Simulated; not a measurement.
# BSiCl (singlet): one geometry, many settings at a displaced geometry (v1)

Aim: run BSiCl (singlet) at one geometry under a spread of methods and options, and see what each costs and gives.

Computed with an electronic-structure code, Gaussian basis. Level: the settings change from run to run.

21 further runs of the same task are left out: 10 that didn't finish, 11 set aside as unsound or not needed.

## Step 1: What is computed

The geometry is a PBE0/def2-TZVP stationary point (not a proven minimum) with its atoms shifted at random (size 0.040 Å).

3 atoms, charge 0, spin multiplicity 1.

Atoms are counted from 1 here; the program's logs count them from 0.

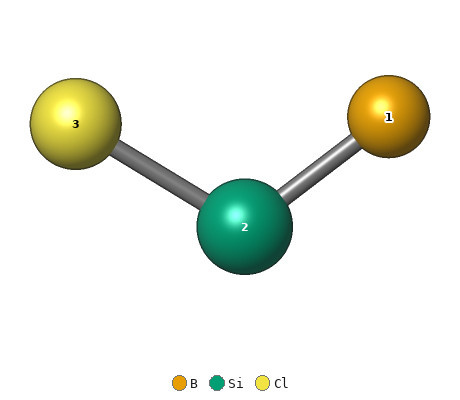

The geometry (boron amber, silicon teal, chlorine yellow); atoms are numbered from 1 in the order of the file.

As a file:

```xyz
3
charge 0, multiplicity 1
B    -0.02216   -0.94077    1.98433
Si   -0.02299    0.52724    0.76551
Cl    0.02497   -0.13080   -1.21153
```

## Step 2: CASSCF(6,7)/STO-3G

The input, in.yaml:

```yaml
crystal:
  periodic: [false, false, false]
  atoms:
    - {symbol: B, position_ang: [-0.022159, -0.940772, 1.984326]}
    - {symbol: Si, position_ang: [-0.022992, 0.527241, 0.765510]}
    - {symbol: Cl, position_ang: [0.024972, -0.130797, -1.211527]}
basis:
  gaussian: {orbitals: STO-3G}
correlation: {active_space: {window: {electrons: 6, orbitals: 7}}}
output: {forces: true}
```

The run is started by

```sh
$ dft run in.yaml --threads 1 --pin off --events-out ev --progress --plain --max-ram 2393MiB
```

The log of the run:

```text
Functional definition: HF
  name "HF"
  cite "Fock, Z. Phys. 61, 126 (1930) doi:10.1007/BF01340294"
  parent pbe
  exchange = exact_x
  correlation = 0
253 factors; integrals over basis functions are off by at most 5.5e-5 eV
mean field evaluation 1: about -20797.9722 eV, gradient 1.0e1 eV
mean field evaluation 2: about -20797.9919 eV, gradient 1.0e1 eV
mean field evaluation 4: about -20798.7273 eV, gradient 5.5e-1 eV
mean field evaluation 8: about -20798.7305 eV, gradient 1.4e-6 eV
mean field evaluation 16: about -20797.4634 eV, gradient 5.8e-5 eV
mean field evaluation 32: about -20797.2485 eV, gradient 4.3e0 eV
mean field -20798.73046064 eV, -764.3392465428 hartree, gradient 8.3e-6 eV, S^2 0.000000; 6 other end points of the search recorded, 0 dependent functions left out
reference -20798.73046064 eV, -764.3392465428 hartree; 18, 18 occupied and 5, 5 virtual orbitals, 253 factors
state -20801.62046932 eV, -764.4454524026 hartree
the calculation of the forces begins
Total energy: -20801.62046932 eV, -764.4454524026 hartree
Atom 0 at    -0.022159    -0.940772     1.984326 Å, force     0.001597     0.946969    -0.899405 eV/Å
Atom 1 at    -0.022992     0.527241     0.765510 Å, force    -0.018060    -0.655779     1.521782 eV/Å
Atom 2 at     0.024972    -0.130797    -1.211527 Å, force     0.016463    -0.291191    -0.622377 eV/Å
Dipole moment:    -0.017583     0.226363     0.737528 e Å
```

Run time: 6 s. Hardware: 1 thread of Intel Xeon at 2.50GHz, shared host.

From the report: 1,225 determinants; active occupations 1.97, 1.75, 1.69, 0.31, 0.22, 0.04, 0.02.

## Step 3: MP2 on RHF/6-31G*

Changes to in.yaml since step 2:

```diff
@@ -7,4 +7,5 @@
 basis:
-  gaussian: {orbitals: STO-3G}
-correlation: {active_space: {window: {electrons: 6, orbitals: 7}}}
+  gaussian: {orbitals: "6-31G*"}
+magnetization: {spin_polarized: false}
+correlation: {method: mp2, electrons: outside_noble_gas}
 output: {forces: true}
```

The command is unchanged.

The log of the run, shortened:

```text
Functional definition: HF
  name "HF"
  cite "Fock, Z. Phys. 61, 126 (1930) doi:10.1007/BF01340294"
  parent pbe
[...]
470 factors; integrals over basis functions are off by at most 8.9e-4 eV
[...]
mean field -21031.75816799 eV, -772.9028568359 hartree, gradient 1.4e-6 eV, S^2 0.000000; 6 other end points of the search recorded, 0 dependent functions left out; unrestricted orbitals would lower it
unrestricted determinant -21033.18434851 eV, -772.9552680035 hartree, S^2 1.2923
11 core orbitals not correlated: weight in the atoms' cores, before any rotation towards them, 1.000 or more for the frozen orbitals, at most 0.000 for the correlated occupied ones
reference -21031.75816799 eV, -772.9028568359 hartree; 7, 7 occupied and 35, 35 virtual orbitals, 470 factors
second order -6.71657089 eV of doubles, -0.00000000 eV of singles
[...]
Total energy: -21038.47473888 eV, -773.1496862636 hartree
Atom 0 at    -0.022159    -0.940772     1.984326 Å, force     0.006058    -3.016552     2.274058 eV/Å
Atom 1 at    -0.022992     0.527241     0.765510 Å, force    -0.003538     3.114995    -2.492359 eV/Å
Atom 2 at     0.024972    -0.130797    -1.211527 Å, force    -0.002520    -0.098443     0.218302 eV/Å
Dipole moment:     0.001621     0.106247    -0.177370 e Å
```

Wall time 5.5 s (1 thread of Intel Xeon at 2.50GHz, shared host).

## Step 4: CISD/def2-mTZVP

Changes to in.yaml since step 3:

```diff
@@ -7,5 +7,5 @@
 basis:
-  gaussian: {orbitals: "6-31G*"}
-magnetization: {spin_polarized: false}
-correlation: {method: mp2, electrons: outside_noble_gas}
+  gaussian: {orbitals: def2-mTZVP}
+correlation: {active_space: {ras: {orbitals: [7, 0, 45], electrons: 14, max_holes: 2, max_particles: 2}, fixed_orbitals: true}}
+accuracy: high
 output: {forces: true}
```

Same command.

The log of the run, shortened:

```text
Functional definition: HF
  name "HF"
  cite "Fock, Z. Phys. 61, 126 (1930) doi:10.1007/BF01340294"
  parent pbe
[...]
1118 factors; integrals over basis functions are off by at most 3.6e-9 eV
[...]
mean field -21033.22156981 eV, -772.9566358610 hartree, gradient 1.2e-8 eV, S^2 0.000000; 6 other end points of the search recorded, 0 dependent functions left out
reference -21033.22156981 eV, -772.9566358610 hartree; 18, 18 occupied and 45, 45 virtual orbitals, 1118 factors
state -21040.54150223 eV, -773.2256384157 hartree
[...]
Total energy: -21040.54150223 eV, -773.2256384157 hartree
Atom 0 at    -0.022159    -0.940772     1.984326 Å, force     0.008671    -2.927207     2.058620 eV/Å
Atom 1 at    -0.022992     0.527241     0.765510 Å, force    -0.010064     3.160877    -2.185772 eV/Å
Atom 2 at     0.024972    -0.130797    -1.211527 Å, force     0.001393    -0.233670     0.127152 eV/Å
Dipole moment:     0.001364     0.135741    -0.189098 e Å
```

It took 23 s on 1 thread of Intel Xeon at 2.50GHz, shared host; peak memory 0.33 GiB.

From the report: 75,514 determinants.

## Step 5: CCSDT/cc-pVDZ

The input, in.yaml:

```yaml
crystal:
  periodic: [false, false, false]
  atoms:
    - {symbol: B, position_ang: [-0.022159, -0.940772, 1.984326]}
    - {symbol: Si, position_ang: [-0.022992, 0.527241, 0.765510]}
    - {symbol: Cl, position_ang: [0.024972, -0.130797, -1.211527]}
basis:
  gaussian: {orbitals: cc-pVDZ}
magnetization: {spin_polarized: false}
hamiltonian: {xc: {name: PBE}}
correlation: {method: ccsdt, electrons: outside_noble_gas}
```

Launched as before.

The log of the run, shortened:

```text
Functional definition: PBE
  name "PBE"
  cite "Perdew, Burke & Ernzerhof, Phys. Rev. Lett. 77, 3865 (1996) doi:10.1103/PhysRevLett.77.3865"
  parent pbe
[...]
956 factors; integrals over basis functions are off by at most 1.8e-7 eV
[...]
mean field -21061.76352593 eV, -774.0055334018 hartree, gradient 8.7e-6 eV, S^2 0.000000; 7 other end points of the search recorded, 0 dependent functions left out; unrestricted orbitals would lower it
[...]
unrestricted determinant -21034.39483281 eV, -772.9997524807 hartree, S^2 1.2945
11 core orbitals not correlated: weight in the atoms' cores, before any rotation towards them, 1.000 or more for the frozen orbitals, at most 0.000 for the correlated occupied ones
reference -21031.70211953 eV, -772.9007970929 hartree; 7, 7 occupied and 32, 32 virtual orbitals, 956 factors
second order -9.08272212 eV of doubles, -0.48076100 eV of singles
cycle   1  -9.11948606 eV  change    4.2e-1 eV  update   1.9e-1
[...]
cycle  33  -10.44319672 eV  change   -1.2e-7 eV  update   5.4e-7
Total energy: -21042.14531624 eV, -773.2845774935 hartree
```

It took 32 s on 1 thread of Intel Xeon at 2.50GHz, shared host.

From the report: correlation -10.4432 eV; T1 0.020; largest double amplitude 0.24. The orbitals are Kohn-Sham ones, so correlation energy and T1 don't compare with those on Hartree-Fock orbitals.

## Step 6: BCCD on UHF/cc-pVDZ

Changes to in.yaml since step 5:

```diff
@@ -8,4 +8,4 @@
   gaussian: {orbitals: cc-pVDZ}
-magnetization: {spin_polarized: false}
-hamiltonian: {xc: {name: PBE}}
-correlation: {method: ccsdt, electrons: outside_noble_gas}
+magnetization: {spin_polarized: true, initial_magnetization: 0}
+correlation: {method: bccd, electrons: valence}
+output: {forces: true}
```

The command is unchanged.

The log of the run, shortened:

```text
Functional definition: HF
  name "HF"
  cite "Fock, Z. Phys. 61, 126 (1930) doi:10.1007/BF01340294"
  parent pbe
[...]
512 factors; integrals over basis functions are off by at most 8.5e-4 eV
[...]
mean field -21034.39474034 eV, -772.9997490827 hartree, gradient 2.8e-6 eV, S^2 1.294504; 31 other end points of the search recorded, 0 dependent functions left out
determinant -21034.39474034 eV, -772.9997490827 hartree, with singles and doubles -21042.11222006 eV, -773.2833612314 hartree
determinant -21034.19821847 eV, -772.9925270370 hartree, with singles and doubles -21042.12312649 eV, -773.2837620351 hartree
determinant -21034.02921054 eV, -772.9863161103 hartree, with singles and doubles -21041.75281412 eV, -773.2701533066 hartree
determinant -21033.94169184 eV, -772.9830998572 hartree, with singles and doubles -21042.01270612 eV, -773.2797041613 hartree
[...]
determinant -21033.94169184 eV, -772.9830998572 hartree, with singles and doubles -21042.08542990 eV, -773.2823767109 hartree
11 core orbitals not correlated: weight in the atoms' cores, before any rotation towards them, 1.000 or more for the frozen orbitals, at most 0.000 for the correlated occupied ones
reference -21034.39474034 eV, -772.9997490827 hartree; 7, 7 occupied and 32, 32 virtual orbitals, 512 factors
second order -6.37913877 eV of doubles, -0.00000000 eV of singles
cycle   1  -7.73801780 eV  change    7.7e-3 eV  update   3.6e-2
[...]
cycle  30  -7.71980595 eV  change    1.7e-8 eV  update   7.8e-8
[...]
Total energy: -21042.11454629 eV, -773.2834467188 hartree
Atom 0 at    -0.022159    -0.940772     1.984326 Å, force     0.003322    -1.473811     1.091811 eV/Å
Atom 1 at    -0.022992     0.527241     0.765510 Å, force    -0.013238     1.685935    -0.748571 eV/Å
Atom 2 at     0.024972    -0.130797    -1.211527 Å, force     0.009915    -0.212124    -0.343239 eV/Å
Dipole moment:    -0.003533     0.108964     0.093586 e Å
```

Wall time 96 s (1 thread of Intel Xeon at 2.50GHz, shared host).

From the report: ⟨S²⟩ of the determinant 1.295 (pure singlet: 0.00); correlation -7.7198 eV; largest double amplitude 0.09. The determinant is far from a pure spin state, so its energy mixes those of several spin states (harmless only where they are near-degenerate, as at dissociation).

## Step 7: BCCD on UHF/def2-SVP

Changes to in.yaml since step 6:

```diff
@@ -7,5 +7,5 @@
 basis:
-  gaussian: {orbitals: cc-pVDZ}
+  gaussian: {orbitals: def2-SVP}
 magnetization: {spin_polarized: true, initial_magnetization: 0}
-correlation: {method: bccd, electrons: valence}
+correlation: {method: bccd, electrons: outside_noble_gas}
 output: {forces: true}
```

Same command.

The log of the run, shortened:

```text
Functional definition: HF
  name "HF"
  cite "Fock, Z. Phys. 61, 126 (1930) doi:10.1007/BF01340294"
  parent pbe
[...]
471 factors; integrals over basis functions are off by at most 9.7e-4 eV
[...]
mean field -21027.04544145 eV, -772.7296673299 hartree, gradient 2.1e-6 eV, S^2 1.297116; 32 other end points of the search recorded, 0 dependent functions left out
determinant -21027.04544145 eV, -772.7296673299 hartree, with singles and doubles -21034.68972300 eV, -773.0105894956 hartree
determinant -21026.82409946 eV, -772.7215331619 hartree, with singles and doubles -21034.68730410 eV, -773.0105006025 hartree
determinant -21026.71989777 eV, -772.7177038204 hartree, with singles and doubles -21034.30258187 eV, -772.9963623215 hartree
determinant -21026.62062900 eV, -772.7140557605 hartree, with singles and doubles -21034.12883702 eV, -772.9899773158 hartree
[...]
determinant -21026.58509878 eV, -772.7127500488 hartree, with singles and doubles -21034.66147663 eV, -773.0095514605 hartree
11 core orbitals not correlated: weight in the atoms' cores, before any rotation towards them, 1.000 or more for the frozen orbitals, at most 0.000 for the correlated occupied ones
reference -21027.04544145 eV, -772.7296673299 hartree; 7, 7 occupied and 32, 32 virtual orbitals, 471 factors
second order -6.32635579 eV of doubles, -0.00000000 eV of singles
cycle   1  -7.66363112 eV  change    9.6e-3 eV  update   3.4e-2
[...]
cycle  31  -7.64662112 eV  change    2.9e-8 eV  update   9.2e-8
[...]
Total energy: -21034.69206256 eV, -773.0106754728 hartree
Atom 0 at    -0.022159    -0.940772     1.984326 Å, force     0.003934    -1.207949     0.830653 eV/Å
Atom 1 at    -0.022992     0.527241     0.765510 Å, force    -0.004232     1.311466    -0.903904 eV/Å
Atom 2 at     0.024972    -0.130797    -1.211527 Å, force     0.000298    -0.103517     0.073251 eV/Å
Dipole moment:    -0.002684     0.094633     0.060874 e Å
```

Run time: 97 s. Hardware: 1 thread of Intel Xeon at 2.50GHz, shared host.

From the report: ⟨S²⟩ of the determinant 1.297 (pure singlet: 0.00); correlation -7.6466 eV; largest double amplitude 0.09. The determinant is far from a pure spin state, so its energy mixes those of several spin states (harmless only where they are near-degenerate, as at dissociation).

## Step 8: All runs side by side

```csv
level,correlated,functions,energy (eV),time
"CASSCF(6,7)/STO-3G",,23,-20801.6205,6 s
MP2 on RHF/6-31G*,outside noble gas,53,-21038.4747,5.5 s
CISD/def2-mTZVP,valence,63,-21040.5415,23 s
CCSDT/cc-pVDZ (on PBE orbitals),outside noble gas,50,-21042.1453,32 s
BCCD on UHF/cc-pVDZ,valence,50,-21042.1145,96 s
BCCD on UHF/def2-SVP,outside noble gas,50,-21034.6921,97 s
```

## Step 9: What came out

```
quantity                       value
    runs                           6
quickest    MP2 on RHF/6-31G*, 5.5 s
 slowest  BCCD on UHF/def2-SVP, 97 s
```

What this shows: Total energies in different bases, with other cores or another treatment of relativity can't be set against each other. BCCD on UHF/def2-SVP took 18 times as long as MP2 on RHF/6-31G*; the jobs differ in more than the method.
